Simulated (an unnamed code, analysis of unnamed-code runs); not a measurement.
## C (Fd-3m):NiV (split vacancy), thermodynamic levels from a 64-atom cell

Aim: at which Fermi levels does NiV (split vacancy) in C (Fd-3m) change its charge? The model is a cell of 64 host atoms with 2 C taken out and 1 Ni put in.

Method: place-levels on LDA runs: charge-transition levels and formation energies with image-charge correction and potential alignment at the atomic sites, in the unnamed code.

**Measured values to reproduce.**

For C, diamond (bulk crystal), “Fermi level pinning by defects can explain the large reported carbon 1s binding energy variations in diamond” (2019, arxiv:1902.02958) quotes earlier work: band gap (band gap, experimental literature value) 5.5 eV [literature value quoted in passing in the introduction; temperature not stated].

## 1. The structure

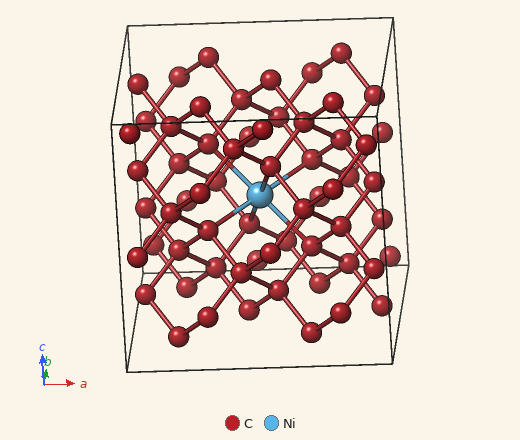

The cell as given, slightly off an axis (carbon red, nickel blue). Bonds to atoms that aren't drawn are left out.

The cell holds 63 atoms: 62 C and 1 Ni. Cell: a = 7.063 Å, b = 7.063 Å, c = 7.063 Å, α = 90.0°, β = 90.0°, γ = 90.0°. It derives from C (space group Fd-3m). Nearest the centre at fractional (0.438, 0.438, 0.562): Ni63 at 0.00 Å, C59 at 1.92 Å, C26 at 1.92 Å, C22 at 1.92 Å, C41 at 1.92 Å, C37 at 1.92 Å, C12 at 1.92 Å, C27 at 2.61 Å.

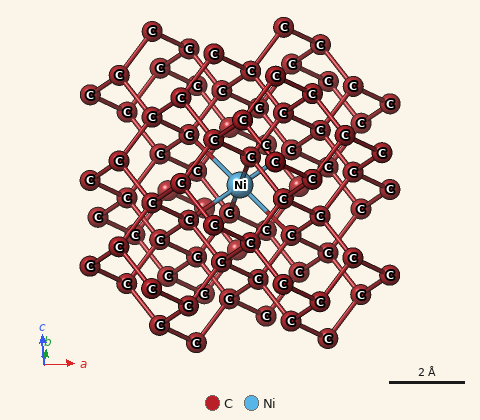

The atoms within 5 Å of the centre.

Coordinates:

```xyz
63
Lattice="7.0635 0.0000 0.0000 0.0000 7.0635 0.0000 0.0000 0.0000 7.0635" Properties=species:S:1:pos:R:3 pbc="T T T"
C     0.0000    0.0000    0.0000
C     0.0000    1.7659    1.7659
C     1.7659    0.0000    1.7659
C     1.7659    1.7659    0.0000
C     0.8829    0.8829    0.8829
C     0.8829    2.6488    2.6488
C     2.6488    0.8829    2.6488
C     2.6488    2.6488    0.8829
C     0.0000    0.0000    3.5317
C     0.0000    1.7659    5.2976
C     1.7659    0.0000    5.2976
C     1.7659    1.7659    3.5317
C     0.8829    0.8829    4.4147
C     0.8829    2.6488    6.1805
C     2.6488    0.8829    6.1805
C     0.0000    3.5317    0.0000
C     0.0000    5.2976    1.7659
C     1.7659    3.5317    1.7659
C     1.7659    5.2976    0.0000
C     0.8829    4.4147    0.8829
C     0.8829    6.1805    2.6488
C     2.6488    4.4147    2.6488
C     2.6488    6.1805    0.8829
C     0.0000    3.5317    3.5317
C     0.0000    5.2976    5.2976
C     1.7659    3.5317    5.2976
C     1.7659    5.2976    3.5317
C     0.8829    4.4147    4.4147
C     0.8829    6.1805    6.1805
C     2.6488    4.4147    6.1805
C     2.6488    6.1805    4.4147
C     3.5317    0.0000    0.0000
C     3.5317    1.7659    1.7659
C     5.2976    0.0000    1.7659
C     5.2976    1.7659    0.0000
C     4.4147    0.8829    0.8829
C     4.4147    2.6488    2.6488
C     6.1805    0.8829    2.6488
C     6.1805    2.6488    0.8829
C     3.5317    0.0000    3.5317
C     3.5317    1.7659    5.2976
C     5.2976    0.0000    5.2976
C     5.2976    1.7659    3.5317
C     4.4147    0.8829    4.4147
C     4.4147    2.6488    6.1805
C     6.1805    0.8829    6.1805
C     6.1805    2.6488    4.4147
C     3.5317    3.5317    0.0000
C     3.5317    5.2976    1.7659
C     5.2976    3.5317    1.7659
C     5.2976    5.2976    0.0000
C     4.4147    4.4147    0.8829
C     4.4147    6.1805    2.6488
C     6.1805    4.4147    2.6488
C     6.1805    6.1805    0.8829
C     3.5317    5.2976    5.2976
C     5.2976    3.5317    5.2976
C     5.2976    5.2976    3.5317
C     4.4147    4.4147    4.4147
C     4.4147    6.1805    6.1805
C     6.1805    4.4147    6.1805
C     6.1805    6.1805    4.4147
Ni    3.0903    3.0903    3.9732
```

Known beforehand: the electronic dielectric constant, 5.87, and the static one, 5.87, from a response run on this crystal (DFPT, PBEsol) at that run's own cell.

The cell's shortest repeat is 7.1 Å.

## 2. What was run first

A transition level is the Fermi level at which two charge states cost the same, so each charge needs its own total energy, at its own relaxed structure.

Each atom starts 0.05 Å or so off its site in a random direction: a symmetric start keeps its symmetry, and would miss off-centre moves and Jahn–Teller distortions. Forces are taken at the zone centre alone. The cell holds 1 electron more than the neutral one, with a uniform background that keeps it neutral on the whole. The electron count is odd, so at least one spin is unpaired; this run locks the moment at 1 μB.

The sampling was tested on the host first: at the k-points planned (1x1x1 Gamma-centred) its energy lies 0.093 eV an atom from the dense-mesh value, so the final energies take a denser sampling.

One state's input; the others differ in charge, spin, start and seed, and in occupations where the table says so.

The input, qm1_M1.relax_smeared/input.yaml:

```yaml
crystal:
  lattice:
    - [3.53172939, 0.0, 0.0]
    - [0.0, 3.53172939, 0.0]
    - [0.0, 0.0, 3.53172939]
  atoms:
    - { symbol: C, position: [0.0, 0.0, 0.0] }
    - { symbol: C, position: [0.0, 0.5, 0.5] }
    - { symbol: C, position: [0.5, 0.0, 0.5] }
    - { symbol: C, position: [0.5, 0.5, 0.0] }
    - { symbol: C, position: [0.25, 0.25, 0.25] }
    - { symbol: C, position: [0.25, 0.75, 0.75] }
    - { symbol: C, position: [0.75, 0.25, 0.75] }
    - { symbol: C, position: [0.75, 0.75, 0.25] }
  supercell: [2, 2, 2]
  defects:
    - { vacancy: 56 }
    - { vacancy: 15 }
    - { interstitial: { symbol: Ni, position: [0.4375, 0.4375, 0.5625] } }
total_charge: -1
basis:
  ecutwfc: 420
  xc_grid: 2
hamiltonian:
  xc: lda
kpoints:
  mp_grid: { grid: [1, 1, 1] }
magnetization:
  spin_polarized: true
  initial_magnetization: 1
  spin_locking: { lock_magnetization: hard }
scf:
  occupations: { method: fermi_dirac, width: 0.01 }
  max_iter: 60
output:
  forces: true
  charged_corrections:
    epsilon: 5.87
    static_epsilon: 5.87
    defect_position: [0.4375, 0.4375, 0.5625]
relax:
  f_tol: 0.01
  max_steps: 80
  random_displacement: { amplitude: 0.05, seed: 7882 }
checkpoint:
  write: "../qm1_M1.relax_smeared.run"
  compress: false
  write_wavefunctions: true
  write_every: 100000
```

Run with:

```console
$ dft run input.yaml --threads 4 --pin off --max-ram 8478MiB --backend cpu --events-out ev --progress --plain --runs-dir out
```

The relaxed structure is kept and the sampling changed to a 2×2×2 shifted mesh.

The run of this state that the levels use, under LDA:

The input, qm1_M1.point/input.yaml:

```yaml
crystal:
  checkpoint: "../qm1_M1.relax_smeared.run"
  host: checkpoint
total_charge: -1
basis:
  ecutwfc: 420
  xc_grid: 2
hamiltonian:
  xc: lda
kpoints:
  mp_grid: { grid: [2, 2, 2], shift: [0.5, 0.5, 0.5] }
magnetization:
  spin_polarized: true
  initial_magnetization: 1
  spin_locking: { lock_magnetization: hard }
scf:
  occupations: { method: fermi_dirac, width: 0.01 }
  max_iter: 60
output:
  forces: true
  eigenvalues: true
  charged_corrections:
    epsilon: 5.87
    static_epsilon: 5.87
    defect_position: [0.4375, 0.4375, 0.5625]
  eigenstates: { localisation: true }
  populations: true
  efg: {}
  band_densities: [{ bands: [v1, v1] }, { bands: [c1, c1] }]
  write_density: true
  write_potential: true
  volumetric_format: npy
checkpoint:
  write: "../qm1_M1.point.run"
  compress: false
  write_wavefunctions: false
  write_every: 100000
```

Relaxations under LDA at the zone centre alone; times on 4 threads of Arm Neoverse V1, shared host:

| charge | moment (μB) | occupations | outcome | steps | largest displacement against the far atoms (Å) | time |
| --- | --- | --- | --- | --- | --- | --- |
| −1 | 1 | fermi-dirac | converged | 6 | 0.08 | 44 s |
| 0 | 2 | fermi-dirac | converged | 6 | 0.08 | 29 s |

Single points under LDA at a 2×2×2 shifted mesh; times on 4 threads of Arm Neoverse V1, shared host:

| charge | moment (μB) | occupations | outcome | time |
| --- | --- | --- | --- | --- |
| −1 | 1 | fermi-dirac | converged | 65 s |
| 0 | 2 | fermi-dirac | converged | 64 s |

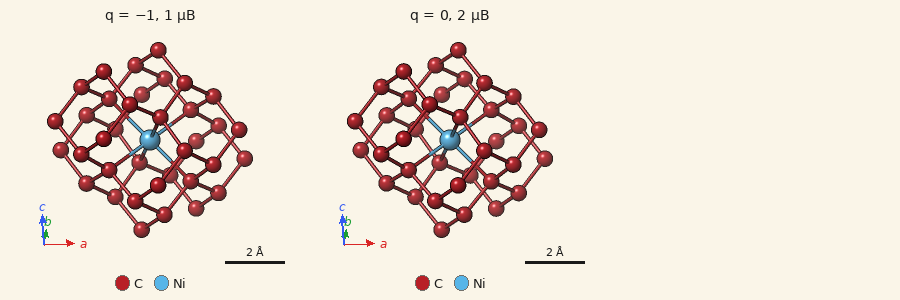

The structures near the centre after relaxation with LDA, by charge.

Distances (Å) from the ideal centre to the nearest atoms after relaxation with LDA:

| charge | moment (μB) | 1. | 2. | 3. | 4. | 5. | 6. |
| --- | --- | --- | --- | --- | --- | --- | --- |
| −1 | 1 | Ni 0.01 | C 1.96 | C 1.97 | C 1.97 | C 1.97 | C 1.97 |
| 0 | 2 | Ni 0.01 | C 1.98 | C 1.98 | C 1.98 | C 1.99 | C 1.99 |

## 3. Placing the levels, LDA

A charged cell interacts with its images and the background, and its potential has another zero than the host's. place-levels removes the first by a point-charge model, screened by the static dielectric constant since the ions have relaxed around the charge, and the second by comparing potentials at atoms far from the defect.

The host is a run of the defect-free crystal in the same cutoffs, grids and k-points, so that basis and sampling errors cancel in part in the differences. The host is run in a cell of 8 atoms on a matching mesh. Its band edges are searched through the zone by a band path, so the gap is smaller than, or equal to, that on the mesh. Chemical potentials are energies per atom of C (diamond) and Ni (fcc), run with the same functional and cutoff. Carbon is taken as diamond, which semilocal functionals can put about 0.1 eV an atom over graphite.

The input, levels.point.yaml:

```yaml
host:
  run: host.point.run
states: [qm1_M1.point.run, q0_M2.point.run]
geometry_from:
  qm1_M1.point.run: qm1_M1.relax_smeared.run
  q0_M2.point.run: q0_M2.relax_smeared.run
chemical_potentials:
  C:
    energy: -242.992617
    dataset: <sha256 of the dataset>
  Ni:
    energy: -5773.377163
    dataset: <sha256 of the dataset>
epsilon: 5.87
static_epsilon: 5.87
vertical:
  - { from: qm1_M1.point.run, to: qm1_M1.point_neutral.run }
```

Run with:

```console
$ dft place-levels levels.point.yaml -- --threads 4 --pin off --max-ram 8478MiB
```

The log of the run:

```text
[... repeated set-up lines and file paths are left out, and long positions are rounded to six places ...]
(0/-1) 0.545 eV above the valence edge, 3.625 eV under the conduction edge
formation energy of charge 0: +6.121 eV with the Fermi level at the valence edge
formation energy of charge -1: +6.666 eV with the Fermi level at the valence edge
vertical -1 to 0: no energy, since no alignment is typed
  the change from vertical[0].from (qm1_M1.point.run) to vertical[0].to (qm1_M1.point_neutral.run): by its potential at epsilon 5.87 it stands at 0.438 0.438 0.562, with an rms radius of about 2.7 Å (1.6 1.6 1.6 Å across the planes of the cell's vectors); [...]
  edges by lda, gap 4.170 eV; the host is sampled to repeats of 19.98 Å
  the defect's cells are sampled to repeats of 19.98 Å, like sampling
  charge 0: +0.000 eV for its dipole among its images, +0.000 omitted
  charge -1: -20818.6688 eV with its correction of +0.348 eV, at epsilon 5.87, aligned at sites: +0.1449 eV, mean over 32 atomic sites at or beyond 3.53 Å from the defect at [0.4375, 0.4375, 0.5625], with +0.004364 for the charge's moments and without [...]
  states[0] (qm1_M1.point.run): levels filled in part (TS 0.005 eV): its energy is of no whole electron's
  of states[1] (q0_M2.point.run): its moments are held at its close (magnetization.spin_locking), by a field of 0.171 eV a Bohr magneton, and its energy and levels are of the state that this holds: a run that lets them go can end lower; [...]
  of states[0] (qm1_M1.point.run): it parts from the run at its places by a charge that spreads by about 1.6 Å along one vector (1.2 Å or more is wide), by its potential at epsilon 5.87, taken for that of held ions (one typed too small widens it), where the [...]
  vertical[0].from (qm1_M1.point.run): levels filled in part (TS 0.005 eV): its energy is of no whole electron's
  of vertical[0].from (qm1_M1.point.run): its moments are held at its close (magnetization.spin_locking), by a field of 0.126 eV a Bohr magneton, and its energy and levels are of the state that this holds: a run that lets them go can end lower; [...]
  of vertical[0].to (qm1_M1.point_neutral.run): its moments are held at its close (magnetization.spin_locking), by a field of 0.180 eV a Bohr magneton, and its energy and levels are of the state that this holds: a run that lets them go can end lower; [...]
```

Elapsed: 0.25 s, on 4 threads of Arm Neoverse V1, shared host.

Levels between the charges placed, in eV above the valence top:

|  | gap (eV) | (0/−1) |
| --- | --- | --- |
| LDA | 4.17 | 0.55 |

Corrections by state:

| charge | moment (μB) | image terms and alignment (eV) | band filling (eV) | ε used | over the lowest of its charge, as the program ranks them, band filling apart (eV) |
| --- | --- | --- | --- | --- | --- |
| 0 | 2.0 | 0.000 | - | - | 0.000 |
| −1 | 1.0 | 0.348 | - | 5.87 | 0.000 |

The charged structures listed were also run neutral, and place-levels reads from each pair, by the potential or the spins, how wide the charge is by which they differ; that can be the carrier of either run.

| charge | rms radius (Å) | spread where it is widest against the cell (Å) | wide from (Å) | reading |
| --- | --- | --- | --- | --- |
| −1 | 2.7 | 1.57 | 1.22 | wide |

The neutral runs of these pairs need not share the spin of the lowest neutral state, and very wide values only mean spread over the cell.

From the program's caveats on the states, each cut to its opening words:

- charge 0 (2 μB): its moments are held at its close (magnetization.spin_locking), by a field of 0.171 eV a Bohr magneton, and its energy and levels are of the state that this [...]
- charge 0 (2 μB), −1 (1 μB): flagged: seeded moment not kept
- charge −1 (1 μB): it parts from the run at its places by a charge that spreads by about 1.6 Å along one vector (1.2 Å or more is wide), by its potential at epsilon 5.87, taken [...]
- charge −1 (1 μB): its moments are held at its close (magnetization.spin_locking), by a field of 0.126 eV a Bohr magneton, and its energy and levels are of the state that this [...]

Chemical potentials of the elements' reference phases, run alike. Formation energies (elemental references), with the Fermi level at the valence top and at the conduction bottom (gap 4.17 eV):

| charge | at valence top (eV) | at conduction bottom (eV) | correction included (eV) |
| --- | --- | --- | --- |
| 0 | 6.12 | 6.12 | 0.00 |
| −1 | 6.67 | 2.50 | 0.35 |

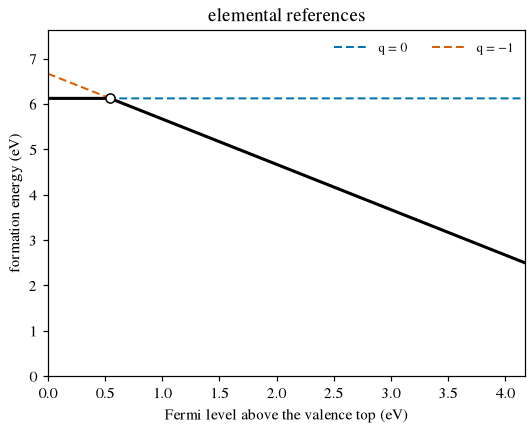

Formation energy against Fermi level; the thick line follows the lowest charge state and circles mark the transition levels.

## 4. Another choice

In this try the input is made faulty on purpose, to show what that does.

Another version of the file is tried.

levels.try0.yaml is levels.point.yaml with these lines changed:

```diff
-  run: host.point.run
+  run: qm1_M1.point.run
```

Run with:

```console
$ dft place-levels levels.try0.yaml -- --threads 4 --pin off --max-ram 8478MiB
```

The log of the run:

```text
Error: host (qm1_M1.point.run): the run's cell bears a charge of -1 e: a host is neutral
```

Run time: 0.08 s. Hardware: 4 threads of Arm Neoverse V1, shared host.

The change: a defect cell named as host.

The command refused this file.

## 5. What a wrong or other choice does

The levels are placed again with one choice changed, to see how much they rest on it.

levels.try1.yaml is levels.point.yaml with these lines changed:

```diff
+defect_position:
+  qm1_M1.point.run: [0.5575, 0.5575, 0.6825]
```

Run with:

```console
$ dft place-levels levels.try1.yaml -- --threads 4 --pin off --max-ram 8478MiB
```

The log of the run:

```text
(0/-1) 0.567 eV above the valence edge, 3.603 eV under the conduction edge
formation energy of charge 0: +6.121 eV with the Fermi level at the valence edge
formation energy of charge -1: +6.688 eV with the Fermi level at the valence edge
vertical -1 to 0: no energy, since no alignment is typed
  edges by lda, gap 4.170 eV; the host is sampled to repeats of 19.98 Å
[... the lines on each state left out ...]
```

Run time: 0.25 s. Hardware: 4 threads of Arm Neoverse V1, shared host.

The change: the charge placed away from the defect.

Levels in eV above the valence top; the changed ones are not the defect's:

|  | gap (eV) | (0/−1) |
| --- | --- | --- |
| changed | 4.17 | 0.57 |
| as set up | 4.17 | 0.55 |

The largest shift is 0.02 eV.

## 6. Summary of results

* gap of the host: 4.17 eV (LDA)
* level (0/minus 1): 0.55 eV above the valence top
* lowest of the charges placed, just above the valence top (0.02 eV): 0
* lowest of the charges placed, just below the conduction bottom (0.02 eV): −1
* lowest formation energy at mid-gap of the charges run, elemental references: 4.58 eV

**Reading.** Of the charges placed (−1 and 0), the lowest changes at 0.55 eV (0/−1) above the valence top, in a gap of 4.17 eV. Charges above 0 and below −1 were not placed, so these runs say nothing of levels that involve them. States placed: 0 at 2 μB; −1 at 1 μB. Other spin states or structures, where not listed, weren't placed. Ni is taken at its element; compounds, which aren't counted here, bound the chemical potentials and would shift these formation energies. Limits: the images are only 7.1 Å apart; LDA makes the gap too small and tends to spread out bound carriers; force components of up to 0.36 eV/Å remain in a run at the final settings.

Calculation against experiment:

| quantity | measured | LDA |
| --- | --- | --- |
| band gap (least gap of the host) (eV) | 5.5 | 4.17 (-1.33 eV) |

Measured values from arxiv:1902.02958 (2019).

How well it matches: The band gap is off by -1.33 eV: a clear miss. Local and semilocal functionals usually give gaps below the measured ones. Zero-point and thermal motion shift the measured gap.

[Logs are printed without paths, hosts, clocks, repeated set-up lines and the standing remarks that a program may print on its own settings, such as how far it seeks lower states.]

[Hosts, paths, dates, database ids (printed as entryN), source tags and the programs' standing remarks are cut or masked in the printed files.]

[Where a table of states has a column of steps, it counts the stored structures, which are thinned; the runs took as many ionic steps or more.]

[A defect's name tells the site on which it was built; relaxed atoms can leave that site.]

[For some hosts the program warned that the k-mesh of the response run may be too coarse for force constants and the static dielectric constant; such warnings are not shown here.]
